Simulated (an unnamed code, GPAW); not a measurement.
# CSeO (model structure): convergence and level of theory in optics

Settings are changed, step by step, from a base run on CSeO (model structure). The structure is a model built here, which may or may not match a known phase. It was built so: All S replaced by Se in the R3m structure of CSO. The cell is first relaxed with the unnamed code.

Main program and level: GPAW 26.7.0; DFT, LDA, plane-wave PAW (GPAW data sets), scalar-relativistic, RPA, optical limit.

## (1) Starting point

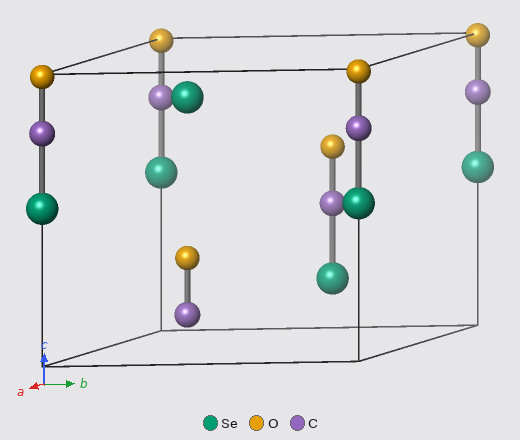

The cell as given, slightly off an axis (selenium teal, oxygen orange, carbon purple). This picture shows the conventional cell, with its axes. Bonds to atoms that aren't drawn are left out. Some periodic images of atoms are drawn too.

As a file:

```cif
data_structure
_symmetry_space_group_name_H-M 'P 1'
_symmetry_Int_Tables_number 1
_cell_length_a 4.5438
_cell_length_b 4.5438
_cell_length_c 4.5438
_cell_angle_alpha 99.736
_cell_angle_beta 99.736
_cell_angle_gamma 99.736
_cell_volume 89.22
loop_
_atom_site_label
_atom_site_type_symbol
_atom_site_fract_x
_atom_site_fract_y
_atom_site_fract_z
_atom_site_occupancy
Se1 Se 0.54100 0.54100 0.54100 1
O2 O 0.99149 0.99149 0.99149 1
C3 C 0.79770 0.79770 0.79770 1
```

## (2) Relaxation

Spectra hang on bond lengths, so the cell is first brought to its minimum.

This step: DFT, LDA, plane-wave PAW, default files, scalar-relativistic, relaxation (unnamed code).

input.yaml reads:

```yaml
crystal:
  lattice:
    - [3.47402486, 2.00572919, 2.1341168]
    - [-3.47402486, 2.00572919, 2.1341168]
    - [0.0, -4.01145838, 2.1341168]
  atoms:
    - { symbol: Se, position: [0.541004, 0.541004, 0.541004] }
    - { symbol: O, position: [0.991493, 0.991493, 0.991493] }
    - { symbol: C, position: [0.797703, 0.797703, 0.797703] }
kpoints:
  mp_grid: { grid: [5, 5, 5] }
scf:
  occupations: { method: fermi_dirac, width: 0.05 }
hamiltonian:
  xc: lda
output:
  forces: true
  stress: true
relax:
  f_tol: 0.02
  max_steps: 50
  cell: {}
```

Run with:

```
$ dft run input.yaml --threads 1 --pin off --max-ram 4096MiB --backend cpu --events-out ev --progress --plain --runs-dir out
```

Numbers of over 12 decimals in the logs are rounded to 6 here.

The program printed:

```text
Engine: dft, aarch64-unknown-linux-gnu
Pseudopotentials: kind: paw
Pseudopotential: Se, paw, valence charge 16, recommended cutoff 420 eV (normal), Se.paw
Pseudopotential: O, paw, valence charge 6, recommended cutoff 420 eV (normal), O.paw
Pseudopotential: C, paw, valence charge 4, recommended cutoff 420 eV (normal), C.paw
Functional definition: SPW92
  exchange = slater_x
  correlation = pw_c
[...]
F+E_penalty+E_count = -6179.46139191 eV   max|allowed force component| = 4.172e-4 eV/Å   (the final SCF, on the basis selected at the relaxed cell)
  cell:  # Å, volume = 60.1807 Å³
    - [3.007016, 1.736102, 1.921298]
    - [-3.007016, 1.736102, 1.921298]
    - [-3.69856364755187e-17, -3.472203, 1.921298]
  atoms:
    - { symbol: Se, position: [0.513142, 0.513142, 0.513142] }
    - { symbol: O, position: [1.009143, 1.009143, 1.009143] }
    - { symbol: C, position: [0.807914, 0.807914, 0.807914] }
[key lines of the parts left out:]
SCF converged after 6 iterations
Free energy (F): -6179.461392 eV
Fermi energy:    3.876978 eV
P = ⅓ Tr σ = -0.0174 GPa (-0.174 kbar)
```

Run time: 37 s. Hardware: 1 thread of Arm Neoverse V2, shared host; peak memory 0.34 GiB.

Step by step:

```
step  energy less that of the first step (eV)  largest force component (eV/Å)  pressure (GPa)  volume (Å³)
   1                                   0.0000                          7.6734           -3.27        89.22
   2                                  -0.3232                          2.9949           -0.88        82.37
   3                                  -0.4209                          1.1235            0.89        72.94
   4                                  -0.4504                          0.5698            0.13        68.38
   5                                  -0.4670                          0.2459           -0.49        64.95
   6                                  -0.4758                          0.1546           -0.14        62.30
   7                                  -0.4753                          0.0148            0.03        62.74
   8                                  -0.4748                          0.0298           -0.04        62.96
   9                                  -0.4748                          0.0010            0.00        62.95
 10*                                  -0.4597                          0.0110           -0.36        62.95
  11                                  -0.4648                          0.0027           -0.19        61.80
  12                                  -0.4670                          0.0016           -0.06        61.13
  13                                  -0.4681                          0.0011            0.00        60.76
 14*                                  -0.4631                          0.0006           -0.10        60.76
  15                                  -0.4649                          0.0008            0.00        60.18
 16*                                  -0.4634                          0.0004           -0.02        60.18
```

Relaxation steps marked * repeat the geometry before them on a plane-wave basis chosen anew for their cell, so energy and pressure can jump there.

The run keeps the 6 symmetry operations that it works with, so distortions that break them were not tested.

```
     cell as run  before  after   change
           a (Å)   4.544  3.968  -12.7 %
           b (Å)   4.544  3.968  -12.7 %
           c (Å)   4.544  3.968  -12.7 %
           α (°)   99.74  98.53   -1.2 %
           β (°)   99.74  98.53   -1.2 %
           γ (°)   99.74  98.53   -1.2 %
volume (Å³/atom)   29.74  20.06  -32.5 %
```

The atoms that moved most (Å, as changes of fractional coordinates times the final cell):

```
atom     dx     dy      dz  length
 Se1  0.000  0.000  -0.161   0.161
  O2  0.000  0.000   0.102   0.102
  C3  0.000  0.000   0.059   0.059
```

Final coordinates:

```
Se O C
1.0
     3.00702    1.73610    1.92130
    -3.00702    1.73610    1.92130
     0.00000   -3.47220    1.92130
Se O C
1 1 1
Direct
  0.51314 0.51314 0.51314
  0.00914 0.00914 0.00914
  0.80791 0.80791 0.80791
```

The relaxation ends with a largest force component of 4.2e-4 eV/Å and a pressure of -0.02 GPa.

## (3) Ground state

The self-consistent density comes first; it also tells whether there is a gap, which decides the occupations and the need for a Drude term.

This step: DFT, LDA, plane-wave PAW (GPAW data sets), scalar-relativistic, ground state (GPAW 26.7.0).

gs.py reads:

```python
from ase import Atoms
from ase.dft.bandgap import bandgap
from gpaw import GPAW, PW, FermiDirac

atoms = Atoms(['Se', 'O', 'C'],
              cell=[[3.00701633, 1.73610169, 1.92129778],
                    [-3.00701633, 1.73610169, 1.92129778],
                    [0.00000000, -3.47220338, 1.92129778]],
              scaled_positions=[[0.51314243, 0.51314243, 0.51314243],
                                [0.00914330, 0.00914330, 0.00914330],
                                [0.80791427, 0.80791427, 0.80791427]],
              pbc=[True, True, True])
atoms.calc = GPAW(mode=PW(400), xc='LDA', kpts={'size': (6, 6, 6), 'gamma': True},
                  occupations=FermiDirac(0.05), maxiter=150, txt='gs.txt')
print('energy (eV)', atoms.get_potential_energy())
print('Fermi level (eV)', atoms.calc.get_fermi_level())
print('valence electrons', atoms.calc.get_number_of_electrons())
print('gap (eV)', bandgap(atoms.calc, output=None)[0])
print('direct gap (eV)', bandgap(atoms.calc, direct=True, output=None)[0])
atoms.calc.write('gs.gpw')
```

Run with:

```
$ OMP_NUM_THREADS=1 python gs.py
```

The program printed:

```text
__  _  _
 | _ |_)|_||  |
 |__||  | ||/\| - 26.7.0

Versions:
  Python: 3.12.14
  ASE:    3.29.0
  Numpy:  2.5.5
  Scipy:  1.18.1
  Libxc:  7.0.0

Input parameters:
  mode=PW(ecut=400.0),
  kpts=MonkhorstPack(size=(6, 6, 6), gamma=True),
  maxiter=150,
  occupations=Occupations(name='fermi-dirac', width=0.05, fixmagmom=False),
  xc=XC(name='LDA')

Diagonalizing LCAO Hamiltonian
Converting LCAO to pw mode

       C

[...]
|         10 |         5.247 |     0.000 |
|         11 |         8.619 |     0.000 |

Gap: 3.542 eV
Transition (v -> c):
  (s=0, k=48, n=7, [0.50, 0.00, 0.00]) -> (s=0, k=0, n=8, [0.00, 0.00, 0.00])
Direct/indirect transitions are different
Direct gap: 3.818 eV
Transition at: (s=0, k=0, n=7, [0.00, 0.00, 0.00])

--- standard output ---
energy (eV) -18.671237
Fermi level (eV) 2.206968
valence electrons 16.0
gap (eV) 3.541887
direct gap (eV) 3.817862
[key lines of the parts left out:]
Converged in 10 steps
Free energy:     -18.671237
dipole moment: (0.000000, 0.000000, -13.158553)  # |e|*Ang
```

Read-outs, printed or worked out from the files:

- energy: -18.67 eV
- Fermi energy: 2.207 eV
- gap on the k-mesh: 3.542 eV
- direct gap on the mesh: 3.818 eV
- electrons: 16

There is a gap, 3.54 eV on this mesh (points off the mesh can give less), so no carriers' term is needed.

## (4) Bands for the response

The response needs many more empty bands than the density does.

This step: DFT, LDA, plane-wave PAW (GPAW data sets), scalar-relativistic, bands at fixed density (GPAW 26.7.0).

nscf.py reads:

```python
from ase.dft.bandgap import bandgap
from gpaw import GPAW, FermiDirac

calc = GPAW('gs.gpw').fixed_density(kpts={'size': (9, 9, 9), 'gamma': True}, nbands=33, convergence={'bands': 27},
                                    occupations=FermiDirac(0.001), txt='nscf.txt')
print('gap (eV)', bandgap(calc, output=None)[0])
print('direct gap (eV)', bandgap(calc, direct=True, output=None)[0])
calc.write('full.gpw', mode='all')
```

Run with:

```
$ OMP_NUM_THREADS=1 python nscf.py
```

The program printed:

```text
Diagonalizing LCAO Hamiltonian
Converting LCAO to pw mode
convergence criteria:
- Maximum integral of absolute [eigenst]ate change: 4e-08 eV^2 / valence electron
maximum number of iterations: 150

SCF iterations
|iter     |      energy | eigst |  dens |
|iter:   1||             | +2.96 |       |
|iter:   2||             | +1.53 |       |
|iter:   3||             | -0.34 |       |
[...]
|iter:   7||             | -5.89 |       |
|iter:   8||             | -7.01 |       |
|iter:   9||             | -7.62c|       |
SCF steps: 9
  __  _  _
 | _ |_)|_||  |
 |__||  | ||/\| - 26.7.0

Versions:
  Python: 3.12.14
  ASE:    3.29.0
  Numpy:  2.5.5
  Scipy:  1.18.1
  Libxc:  7.0.0

Input parameters:
  mode=PW(ecut=400.0),
  convergence={'bands': 27},
  gpts=array([20, 20, 20]),
  kpts=MonkhorstPack(size=(9, 9, 9), gamma=True),
  maxiter=150,
  nbands=33,
  occupations=Occupations(name='fermi-dirac', width=0.001, fixmagmom=False),
  parallel={},
  xc=XC(name='LDA')

--- standard output ---
gap (eV) 3.546968
direct gap (eV) 3.813625
```

Read-outs, printed or worked out from the files:

| Quantity | Value |
| --- | --- |
| gap on the k-mesh | 3.547 eV |
| direct gap on the mesh | 3.814 eV |

## (5) Dielectric function, RPA

Local fields let the induced charge screen the field inside the cell, which as a rule lowers ε, most along directions where the density is uneven.

This step: DFT, LDA, plane-wave PAW (GPAW data sets), scalar-relativistic, RPA, optical limit (GPAW 26.7.0).

df.py reads:

```python
from gpaw.response.df import DielectricFunction

df = DielectricFunction('full.gpw', frequencies={'type': 'nonlinear', 'domega0': 0.03, 'omega2': 8},
                        ecut=50,
                        eta=0.1,
                        nbands=27,
                        txt='df.txt')
for direction in ['x', 'z']:
    df.get_dielectric_function(xc='RPA', direction=direction, filename=f'df_{direction}.csv')
```

Run with:

```
$ OMP_NUM_THREADS=1 python df.py
```

The program printed:

```text
Using integrator: PointIntegrator
NonLinearFrequencyDescriptor(from 0.000 to 47.973 eV, 460 points)
Nonperiodic BCs:  [False False False]
Using integrator: PointIntegrator
NonLinearFrequencyDescriptor(from 0.000 to 47.973 eV, 460 points)
Nonperiodic BCs:  [False False False]

Calculating chi0 body with:
    Ground state adapter containing:
    Number of spins: 1
    Number of kpoints: 729
    Number of irreducible kpoints: 205
    Number of completely occupied states: 8
    Number of partially occupied states: 8

    Linear response parametrization:
    q_c: [0.0, 0.0, 0.0]
[...]
Calculating chi0 optical extensions with:
    Ground state adapter containing:
    Number of spins: 1
    Number of kpoints: 729
    Number of irreducible kpoints: 205
    Number of completely occupied states: 8
    Number of partially occupied states: 8

    Linear response parametrization:
    Number of frequency points: 460
    Planewave cutoff: 50.0
    Number of bands: 27
    Number of planewaves: 51
    Broadening (eta): 0.1
Integrating chi0 head and wings.

Symmetries of q_c:
    Direct symmetries (Uq -> q): 2
    Indirect symmetries (TUq -> q): 2
In total 4 allowed symmetries.

205 groups of equivalent kpoints. 71.879287% reduction.

Integral kind: spectral function wings
```

This step gave:

| Quantity | Value |
| --- | --- |
| electronic dielectric constant ε∞, mean over x, y and z (by symmetry where fewer were run) | 3.073 |
| main peak of Im epsilon, first axis | 12.74 eV |

The Im ε has structure finer than the step of the table below, so its rows give means over 1 eV, whole bins alone (the curve runs from 0 to 20.2 eV). Peaks (eV: height): E ∥ x 4.1: 1.91, 6.3: 1.10, 8.8: 2.22, 9.5: 2.58, 11.1: 2.50, 12.8: 2.74; E ∥ z 7.4: 15.5, 10.6: 6.07, 12.6: 6.07.

Values under the direct gap are tails of Lorentzian lines. Im ε against photon energy; means over each step:

```
photon energy (eV)    E ∥ x   E ∥ z
                 1  0.00674  0.0147
                 2   0.0182  0.0377
                 3   0.0652   0.111
                 4     1.25    1.72
                 5     1.21    3.40
                 6    0.866    2.71
                 7    0.780    8.07
                 8    0.761    2.08
                 9     2.07    1.15
                10     1.77    2.33
                11     2.20    4.54
                12     1.65    3.86
                13     2.05    3.48
                14     1.76    1.35
                15     1.36    1.23
                16     1.09   0.704
                17    0.791   0.577
                18    0.679   0.388
                19    0.690   0.396
```

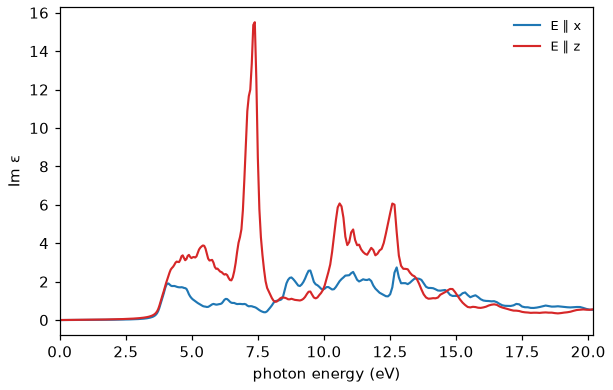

Im ε, plotted against photon energy.

## (6) Long-range kernel, α = 0.35 with scissors of 0.5 eV

The long-range kernel −α/q² adds an attraction of electron and hole with one typed parameter; it suits continuum excitons, not bound series.

This step: DFT, LDA, plane-wave PAW (GPAW data sets), scalar-relativistic, linear-response TDDFT with the long-range kernel, α = 0.35, optical limit (GPAW 26.7.0).

df.py reads:

```python
from gpaw.response.df import DielectricFunction

df = DielectricFunction('full.gpw', frequencies={'type': 'nonlinear', 'domega0': 0.03, 'omega2': 8},
                        ecut=50,
                        eta=0.1,
                        nbands=27,
                        eshift=0.5,
                        txt='df.txt')
for direction in ['x']:
    df.get_dielectric_function(xc='LR0.35', direction=direction, filename=f'df_{direction}.csv')
```

Run with:

```
$ OMP_NUM_THREADS=1 python df.py
```

The program printed:

```text
Using integrator: PointIntegrator
NonLinearFrequencyDescriptor(from 0.000 to 47.973 eV, 460 points)
Nonperiodic BCs:  [False False False]
Using integrator: PointIntegrator
NonLinearFrequencyDescriptor(from 0.000 to 47.973 eV, 460 points)
Nonperiodic BCs:  [False False False]

Calculating chi0 body with:
    Ground state adapter containing:
    Number of spins: 1
    Number of kpoints: 729
    Number of irreducible kpoints: 205
    Number of completely occupied states: 8
    Number of partially occupied states: 8

    Linear response parametrization:
    q_c: [0.0, 0.0, 0.0]
[...]
Calculating chi0 optical extensions with:
    Ground state adapter containing:
    Number of spins: 1
    Number of kpoints: 729
    Number of irreducible kpoints: 205
    Number of completely occupied states: 8
    Number of partially occupied states: 8

    Linear response parametrization:
    Number of frequency points: 460
    Planewave cutoff: 50.0
    Number of bands: 27
    Number of planewaves: 51
    Broadening (eta): 0.1
Integrating chi0 head and wings.

Symmetries of q_c:
    Direct symmetries (Uq -> q): 2
    Indirect symmetries (TUq -> q): 2
In total 4 allowed symmetries.

205 groups of equivalent kpoints. 71.879287% reduction.

Integral kind: spectral function wings
```

Numbers from this step:

```
electronic dielectric constant ε∞ along x : 2.563
main peak of Im epsilon, first axis       : 13.21 eV
```

The Im ε has structure finer than the step of the table below, so its rows give means over 1 eV, whole bins alone (the curve runs from 0 to 20.2 eV). Peaks (eV: height): base run 4.1: 1.91, 6.3: 1.10, 8.8: 2.22, 9.5: 2.58, 11.1: 2.50, 12.8: 2.74; long-range kernel, α = 0.35 with scissors of 0.5 eV 4.6: 2.18, 6.8: 1.19, 9.2: 2.49, 10.0: 2.78, 11.6: 2.60, 13.2: 2.78.

The runs together. Table of Im ε by photon energy; means over each step:

```
photon energy (eV)  base run  long-range kernel, α = 0.35 with scissors of 0.5 eV
                 1   0.00674                                              0.00555
                 2    0.0182                                               0.0139
                 3    0.0652                                               0.0354
                 4      1.25                                                0.474
                 5      1.21                                                 1.83
                 6     0.866                                                0.881
                 7     0.780                                                0.978
                 8     0.761                                                0.655
                 9      2.07                                                 1.72
                10      1.77                                                 2.14
                11      2.20                                                 2.07
                12      1.65                                                 2.12
                13      2.05                                                 1.79
                14      1.76                                                 1.94
                15      1.36                                                 1.44
                16      1.09                                                 1.22
                17     0.791                                                0.865
                18     0.679                                                0.698
                19     0.690                                                0.693
```

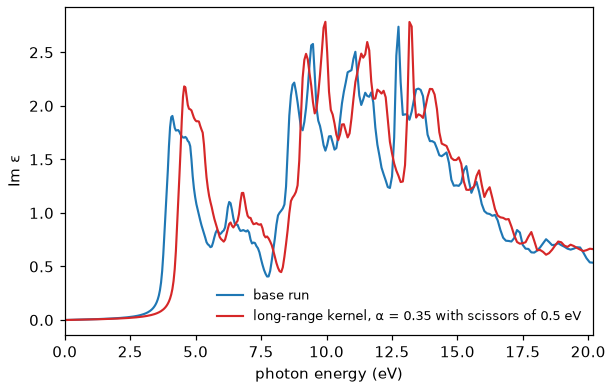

Im ε against photon energy.

ε∞ along x goes from 2.58 to 2.56 and the main peak goes from 12.7 to 13.2 eV. Kernel and scissors change together here, so their effects are mixed.

(Part 1 of 2 ends here.)

[Machine, clock and banner lines and Python warnings are left out of the logs.]

[Logs are printed without paths, hosts, clocks, repeated set-up lines and the standing remarks that a program may print on its own settings, such as how far it seeks lower states.]

[Hosts, paths, dates, database ids (printed as entryN), source tags and the programs' standing remarks are cut or masked in the printed files.]
